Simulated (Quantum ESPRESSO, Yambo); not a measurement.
# Quasiparticle gap of LiTaO3 (R3c) in Yambo, part 3 of 3

Wanted: ground state, empty states, screening and self-energy for LiTaO3 (R3c).

Quantum ESPRESSO 7.5 and Yambo 5.3.0; LDA and many-body steps on it, plane waves. Known limits of the many-body steps: not at the basis limit; no spin-orbit coupling.

So far. Step 3 (Bands along the symmetry lines): The gap is 3.798 eV, +0.002 eV from the run before at this level. Step 4 (Empty states on the mesh, 4×4×4 mesh, 189 bands): On this mesh the gap is 3.817 eV.

## (5) Conversion and set-up

This step: Yambo 5.3.0; conversion and set-up on LDA, plane waves, norm-conserving pseudopotentials.

The states are converted to the many-body program's format and the q mesh is built.

Started as:

```console
$ (cd o/x.save; p2y > p2y.log; mv SAVE ../..); yambo > setup.log
```

Output:

```text
 Yambo, version 5.3.0

 [02] CORE Variables Setup
 =========================

  [02.01] Unit cells
  ==================

  Cell kind             :  Unknown
  Atoms in the cell     :  Li  Ta  O
  number of Li atoms    :  2
  number of Ta atoms    :  2
  number of O  atoms    :   6

  List of atomic masses
  Mass of Li    :  6.940000
  Mass of Ta    :  180.9500
  Mass of O     :  15.99900

  List of atomic coordinates    : [cc]
  Li1       : -0.12442E-16  0.13452E-15   7.3137      order 1
  Li2       :  0.25789E-15 -0.17763E-15   20.337      order 2
  Ta1       : -0.11009E-18 -0.11270E-18  0.23441E-01  order 3
  Ta2       : -0.46891E-16 -0.12549E-15   13.046      order 4
  O1       :  -1.19033  -2.72694  10.50005  order 5
  O2       :   2.95676   0.33261  10.50005  order 6
  O3       :  -1.76643   2.39433  10.50005  order 7
  O4       :  -3.10339  -0.41727  14.84107  order 8
  O5       :   1.19033   2.89625  14.84107  order 9
  O6       :   1.91306  -2.47898  14.84107  order 10

  Alat factors          :  8.682032  8.682032  8.682032 [a.u.]
  Direct lattice volume :  713.2447 [a.u.]
  Direct lattice vectors:  A[ 1 ]  A[ 2 ]  A[ 3 ]
   A[ 1 ]:  0.560908  0.323841  1.000000  [iru]
   4.869824  2.811594  8.682032  [cc]
   A[ 2 ]: -0.560908  0.323841  1.000000  [iru]
  -4.869824  2.811594  8.682032  [cc]
   A[ 3 ]: -0.000000 -0.647681  1.000000  [iru]
  -0.000000 -5.623189  8.682032  [cc]

  Recip. lattice volume :  0.347777 [a.u.]
  Recip. lattice vectors:  B[ 1 ]  B[ 2 ]  B[ 3 ]
   B[ 1 ]:  0.891411  0.514656  0.333333  [iku]
   0.645114  0.372457  0.241233  [cc]
   B[ 2 ]: -0.891411  0.514656  0.333333  [iku]
  -0.645114  0.372457  0.241233  [cc]
   B[ 3 ]: -0.26000E-17  -1.0293      0.33333      [iku]
  -0.18816E-17 -0.74491      0.24123      [cc]

  [02.02] Symmetries
  ==================

  Inversion symmetry    : yes
  Spatial inversion     : no
  Inversion index       :   4
  K-space Time-reversal : yes
  Magnetic symmetries   : no
  Time-reversal derived K-space symmetries:   4   6
  Group table correct   : yes
  Symmetries units      :  [cc]

   [S 1]:   1.0000      0.17857E-16  0.23859E-16 -0.99603E-18   1.0000      0.68494E-17  0.44203E-17 -0.30033E-16   1.0000
   [S 2]: -0.50000      0.86603      0.23859E-16 -0.86603     -0.50000      0.68494E-17  0.38604E-16  0.49736E-16   1.0000
   [S 3]: -0.50000     -0.86603      0.23859E-16  0.86603     -0.50000      0.68494E-17 -0.38604E-16  0.67406E-16   1.0000
   [S*4]:  -1.0000     -0.17857E-16 -0.23859E-16  0.99603E-18  -1.0000     -0.68494E-17 -0.44203E-17  0.30033E-16  -1.0000
   [S*5]:  0.50000     -0.86603     -0.23859E-16  0.86603      0.50000     -0.68494E-17 -0.38604E-16 -0.49736E-16  -1.0000
   [S*6]:  0.50000      0.86603     -0.23859E-16 -0.86603      0.50000     -0.68494E-17  0.38604E-16 -0.67406E-16  -1.0000

  [02.03] Reciprocal space
  ========================

  nG shells         :   4049
[...]
K [12]         [rlu]:  0.250000 -0.500000 -0.250000
[...]
K [13]         [rlu]: -0.500000 -0.500000 -0.500000
         WF components:   7356
  K [14]         [rlu]: -0.25000      0.16689E-16  0.50000
         WF components:   7365

  [02.05] Energies & Occupations
  ==============================

  [X] === General ===
  [X] Electronic Temperature                        :  0.000000  0.000000 [eV K]
  [X] Bosonic    Temperature                        :  0.000000  0.000000 [eV K]
  [X] Finite Temperature mode                       : no
  [X] El. density                                   :  0.64338E+24 [cm-3]
  [X] Fermi Level                                   :  7.176938 [eV]

  [X] === Gaps and Widths ===
  [X] Conduction Band Min                           :  3.816912 [eV]
  [X] Valence Band Max                              :  0.000000 [eV]
  [X] Filled Bands                                  :   34
  [X] Empty Bands                                   :   35  189
  [X] Direct Gap                                    :  3.816912 [eV]
  [X] Direct Gap localized at k                     :  1
  [X] Indirect Gap                                  :  3.816912 [eV]
  [X] Indirect Gap between kpts                     :  1  1
  [X] Last valence band width                       :  0.296142 [eV]
  [X] 1st conduction band width                     :  1.376699 [eV]

  E @ K [ 1]:  [eV]
  -66.82710 -66.82254 -41.43875 -41.43551 -33.49479 -33.49479 -33.45924 -33.38299
[...]
occ @ K [ 1]
[...]
E @ K [ 2]:  [eV]
[...]
occ @ K [ 2]
[...]
E @ K [ 3]:  [eV]
[...]
occ @ K [ 3]
[...]
E @ K [ 8]:  [eV]
[...]
occ @ K [ 8]
[...]
E @ K [ 9]:  [eV]
[...]
occ @ K [ 9]
[...]
E @ K [10]:  [eV]
[...]
occ @ K [10]
[...]
E @ K [11]:  [eV]
[...]
occ @ K [11]
[...]
E @ K [12]:  [eV]
[...]
occ @ K [12]
[...]
E @ K [13]:  [eV]
[...]
occ @ K [13]
[...]
E @ K [14]:  [eV]
[...]
occ @ K [14]
[...]
0.000000  0.000000  0.000000  0.000000  0.000000  0.000000  0.000000  0.000000
   0.000000  0.000000  0.000000  0.000000  0.000000  0.000000  0.000000  0.000000

 [03] Transferred momenta grid and indexing
 ==========================================

 IBZ Q-points                                      :  14
 BZ  Q-points                                      :   64

 K/Q-points units:
 rlu = crystal or reduced units; cc = cartesian coordinates; iku = interal k-units

 Q [ 1]         [rlu]:  0.000000  0.000000  0.000000
 Q [ 2]         [rlu]: -0.10058E-16 -0.10058E-16  0.25000
 Q [ 3]         [rlu]:  0.20117E-16  0.20117E-16 -0.50000
[...]
Q [ 8]         [rlu]:  0.250000  0.250000  0.250000
 Q [ 9]         [rlu]:  0.250000  0.250000  0.500000
 Q [10]         [rlu]:  0.250000  0.250000 -0.250000
 Q [11]         [rlu]:  0.250000  0.500000  0.500000
 Q [12]         [rlu]:  0.250000  0.500000  0.750000
 Q [13]         [rlu]: -0.500000 -0.500000 -0.500000
 Q [14]         [rlu]: -0.25000      0.23868E-16 -0.50000

  [03.01] X indexes
  =================

   [03.01.01] Sigma indexes
   ========================

 [06] Game Over & Game summary
```

## (6) Screening and self-energy, 4×4×4 mesh, 189 bands, screening to 122.5 eV

Now the one-shot GW correction: screening in the RPA, then the self-energy of the levels asked for.

This step: G0W0 on LDA, plane waves, norm-conserving pseudopotentials.

File gw1.in:

```
HF_and_locXC
gw0
dyson
ppa
em1d
rim_cut
RandQpts= 1000000
RandGvec= 1 RL
EXXRLvcs= 72 Ry
VXCRLvcs= 288 Ry
Chimod= "HARTREE"
% BndsRnXp
 1 | 189 |
%
NGsBlkXp= 9 Ry
% LongDrXp
 1 | 1 | 1 |
%
% GbndRnge
 1 | 189 |
%
DysSolver= "n"
ExtendOut
PPAPntXp= 27.21138 eV
% QPkrange
 1 | 1 | 33 | 36 |
%
```

Started as:

```console
$ OMP_NUM_THREADS=2 mpirun -n 2 yambo -F gw1.in -J gw1 -C gw1 > gw1.log
```

Output:

```text
 Yambo, version 5.3.0

 [02] CORE Variables Setup
 =========================

  [... cell, symmetries and grids as in the set-up ...]

  [02.05] Energies & Occupations
  ==============================

  [X] === General ===
  [X] Electronic Temperature                        :  0.000000  0.000000 [eV K]
  [X] Bosonic    Temperature                        :  0.000000  0.000000 [eV K]
  [X] Finite Temperature mode                       : no
  [X] El. density                                   :  0.64338E+24 [cm-3]
  [X] Fermi Level                                   :  7.176938 [eV]

  [X] === Gaps and Widths ===
  [X] Conduction Band Min                           :  3.816912 [eV]
  [X] Valence Band Max                              :  0.000000 [eV]
  [X] Filled Bands                                  :   34
  [X] Empty Bands                                   :   35  189
  [X] Direct Gap                                    :  3.816912 [eV]
  [X] Direct Gap localized at k                     :  1
  [X] Indirect Gap                                  :  3.816912 [eV]
  [X] Indirect Gap between kpts                     :  1  1
  [X] Last valence band width                       :  0.296142 [eV]
  [X] 1st conduction band width                     :  1.376699 [eV]

 [03] Transferred momenta grid and indexing
 ==========================================

 IBZ Q-points                                      :  14
 BZ  Q-points                                      :   64

 K/Q-points units:
 rlu = crystal or reduced units; cc = cartesian coordinates; iku = interal k-units

 Q [ 1]         [rlu]:  0.000000  0.000000  0.000000
 Q [ 2]         [rlu]: -0.10058E-16 -0.10058E-16  0.25000
 Q [ 3]         [rlu]:  0.20117E-16  0.20117E-16 -0.50000
 Q [ 4]         [rlu]:  0.35394E-16  0.25000      0.25000
 Q [ 5]         [rlu]:  0.87154E-16  0.25000      0.50000
 Q [ 6]         [rlu]:  0.64481E-16  0.25000     -0.25000
 Q [ 7]         [rlu]: -0.70789E-16 -0.50000     -0.50000
 Q [ 8]         [rlu]:  0.250000  0.250000  0.250000
 Q [ 9]         [rlu]:  0.250000  0.250000  0.500000
 Q [10]         [rlu]:  0.250000  0.250000 -0.250000
 Q [11]         [rlu]:  0.250000  0.500000  0.500000
 Q [12]         [rlu]:  0.250000  0.500000  0.750000
 Q [13]         [rlu]: -0.500000 -0.500000 -0.500000
 Q [14]         [rlu]: -0.25000      0.23868E-16 -0.50000

 [04] Coloumb potential Random Integration (RIM)
 ===============================================

  [04.01] RIM initialization
  ==========================

  * Diagonal components only detected *

  8 x (sBL volume)        :  0.043472 [a.u.]
  sBZ random points       :  1000000
  Points outside the sBZ  :   8000799
  RL volume               :  0.347777 [a.u.]
  Integrated volume       :  0.347742 [a.u.]

  [04.02] RIM integrals
  =====================

  Gamma point sphere radius             :  0.063780 [a.u.]
  Points outside the sphere             :   799533
  [Int_sBZ(q=0) 1/q^2]*(Vol_sBZ)^(-1/3) =:  7.758392
                                 should be <:  7.795600

  Summary of Coulomb integrals for non-metallic bands |Q|[au] RIM/Bare

  Q [1] 0.100000E-4 0.995227 * Q [8] 0.180925 1.043573
  Q [2] 0.195750 1.071605 * Q [4] 0.221877 1.064234
  Q [9] 0.304753 1.024188 * Q [6] 0.322557 1.027528
  Q [11] 0.354413 1.017041 * Q [13] 0.361850 1.012235
  Q [5] 0.369834 1.019843 * Q [14] 0.369834 1.019140
  Q [10] 0.377308 1.019904 * Q [3] 0.391500 1.017298
  Q [7] 0.443754 1.013013 * Q [12] 0.484746 1.009754

 [05] Dipoles
 ============

  [05.01] Setup: observables and procedures
  =========================================

  [WARNING] [x,Vnl] slows the Dipoles computation. To neglect it rename the ns.kb_pp file

 [06] Dynamic Dielectric Matrix (PPA)
 ====================================

 [WR./gw1//ndb.pp]---------------------------------------------------------------
  Brillouin Zone Q/K grids (IBZ/BZ)                :   14   64   14   64
  RL vectors                                       :   8917 [WF]
  Coulomb cutoff potential                         : none
  Electronic Temperature                           :  0.000000 [K]
  Bosonic    Temperature                           :  0.000000 [K]
  PPA    diel. fun.  energies                      : Slater exchange(X)+Perdew & Wang(C)
  wavefunctions                                    : Slater exchange(X)+Perdew & Wang(C)
  Global Gauge                                     : length
  X matrix size                                    :   333
  X band range                                     :    1  189
  X e/h energy range                               : -1.000000 -1.000000 [eV]
  X Time ordering                                  : R
  X Hxc Kernel                                     : HARTREE
  X Drude frequency                                :  0.000000  0.000000
  X poles                                          :  100.0000 [o/o]
  RL vectors in the sum                            :   8917
  [r,Vnl] included                                 : yes
  Field direction                                  :  0.577350E-5  0.577350E-5  0.577350E-5
  BZ energy Double Grid                            : no
  BZ energy DbGd points                            : 0
  BZ Q point size factor                           : -1.000000
  X Optical Averaged directions                    : none

 [07] Local Exchange-Correlation + Non-Local Fock
 ================================================

 [VXC] Plane waves :   58865
 [EXS] Plane waves :   7337

 QP @ state[ 1 ] K range:  1  1
 QP @ state[ 1 ] b range:   33   36

 [xc] Functional : Slater exchange(X)+Perdew & Wang(C)
 [xc] LIBXC used to calculate xc functional
  PP Number of Atomic Species                      :  3
  NLCC RL compoments                               :   58865
  PP Number of Atomic Species                      :  3
  NLCC RL compoments                               :   58865

 [xc] E_xc :  -37.42643 [Ha]
      E_xc :  -74.85286 [Ry]

  Local XC kind (lXC) : Slater exchange(X)+Perdew & Wang(C)
  Non-Local XC kind (nlXC) : Hartree-Fock

  Corrections @ K [1] :  [eV]
 <33|nlXC|33> = -24.88038  0.57202E-18 <33|lXC|33> = -19.69424 -0.18882E-15
 <34|nlXC|34> = -24.88038  0.12963E-16 <34|lXC|34> = -19.69425  0.000000
 <35|nlXC|35> = -10.00367 -0.35235E-18 <35|lXC|35> = -15.96357 -0.18882E-15
 <36|nlXC|36> = -10.00367  0.59305E-18 <36|lXC|36> = -15.96357 -0.18882E-15

 [08] Dyson equation: Newton solver
 ==================================

  [08.01] G0W0 (W PPA)
  ====================

  [  GW  ] Bands range     :    1  189
  [GW/PPA] G damping       :  0.100000 [eV]

  QP @ state[ 1 ] K range:  1  1
  QP @ state[ 1 ] b range:   33   36

   Sc/G bands                                       :    1  189
   Sc/G damping                                     :  0.100000 ev
   Sc bands terminator                              : no
   Sx RL components                                 :   7337

   QP @ state[ 1 ] K range                          :  1  1
   QP @ state[ 1 ] b range                          :   33   36
   GF energies kind                                 : Slater exchange(X)+Perdew & Wang(C)
   GF WF`s kind                                     : Slater exchange(X)+Perdew & Wang(C)
   Xs energies kind                                 : Slater exchange(X)+Perdew & Wang(C)
   Xs WF`s kind                                     : Slater exchange(X)+Perdew & Wang(C)

 [11] Game Over & Game summary
```

This step gave:

| Item | Value |
| --- | --- |
| G0W0 gap on the points computed | 5.757 eV |
| starting gap on the mesh | 3.817 eV |
| k of the valence top | 0, 0, 0 |
| k of the conduction bottom | 0, 0, 0 |
| least direct G0W0 gap on the computed points | 5.757 eV |
| Z at the valence top | 0.7800 |
| Z at the conduction bottom | 0.8259 |

The gap on the mesh goes from 3.82 eV to 5.76 eV, a correction of +1.94 eV. The start differs from the 3.80 eV found before because the two sample other k points.

Limits: finite bands, cutoff and mesh; no spin-orbit coupling. v1 is the top filled band, c1 the lowest empty one. The levels before and after the correction (eV, zero at the valence-band top of each column):

|  | conduction bottom | valence top |
| --- | --- | --- |
| Kohn-Sham | 3.82 | 0.00 |
| G0W0 | 5.76 | 0.00 |

|  | level | energy (eV) |
| --- | --- | --- |
| Kohn-Sham | Γ v2-v1 | 0.000 |
| Kohn-Sham | Γ c1-c2 | 3.817 |
| G0W0 | Γ v2-v1 | 0.000 |
| G0W0 | Γ c1-c2 | 5.757 |

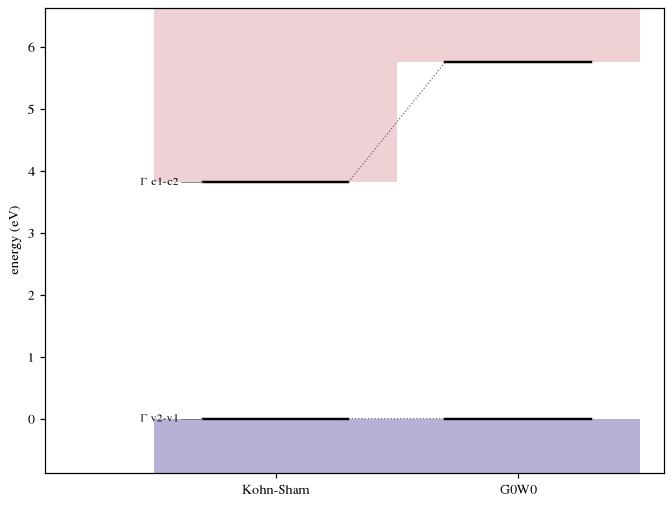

Levels before and after the correction. Shaded: valence and conduction bands.

## (7) Where the time went

Times are wall times on the hardware named with each run, good to a factor of about two.

| step | time | memory (GiB) |
| --- | --- | --- |
| ground state | 1.7 min | 0.64 |
| bands along the symmetry lines | 28 s | 0.41 |
| empty states on the mesh | 66 s | 0.76 |

## (8) Results

| Property | Result |
| --- | --- |
| LDA gap | 3.80 eV, indirect (only 21 meV under the direct gap) |
| G0W0 gap on the mesh | 5.76 eV |
| G0W0 gap over the zone (rigid shift) | 5.74 eV |
| GW settings | 4×4×4 mesh, 189 bands, screening to 122.5 eV, Godby-Needs plasmon pole |
| known limits | not at the basis limit; no spin-orbit coupling |

In words: G0W0 moves the gap on the mesh from 3.82 eV to 5.76 eV (+1.94 eV), with Z of 0.78 and 0.83 at the edges. The mesh misses the band edges by 0.02 eV in all; a rigid shift gives 5.74 eV for the zone. Only 1 of the mesh's irreducible points was corrected, so a valley elsewhere could overtake. The dearest step here is «screening and self-energy». Bands and cutoff are finite, so the gap is not at the basis limit. The miss can reach some tenths of an eV and take either sign; the mesh is an error of its own. In the G0W0 run levels were corrected at 1 k point alone, so a gap called «on the mesh» is the least over those, and an edge elsewhere would be missed. The many-body steps are scalar-relativistic: spin-orbit coupling is not in them.

[Paths, hosts, dates, memory and timing lines, banners, echoed tables and standing remarks are left out of the program output.]

[Logs are printed without paths, hosts, clocks, repeated set-up lines and the standing remarks that a program may print on its own settings, such as how far it seeks lower states.]

[Runs of the session that timed out or met a known fault of the program may be left out.]

[Hosts, paths, dates, database ids (printed as entryN), source tags and the programs' standing remarks are cut or masked in the printed files.]
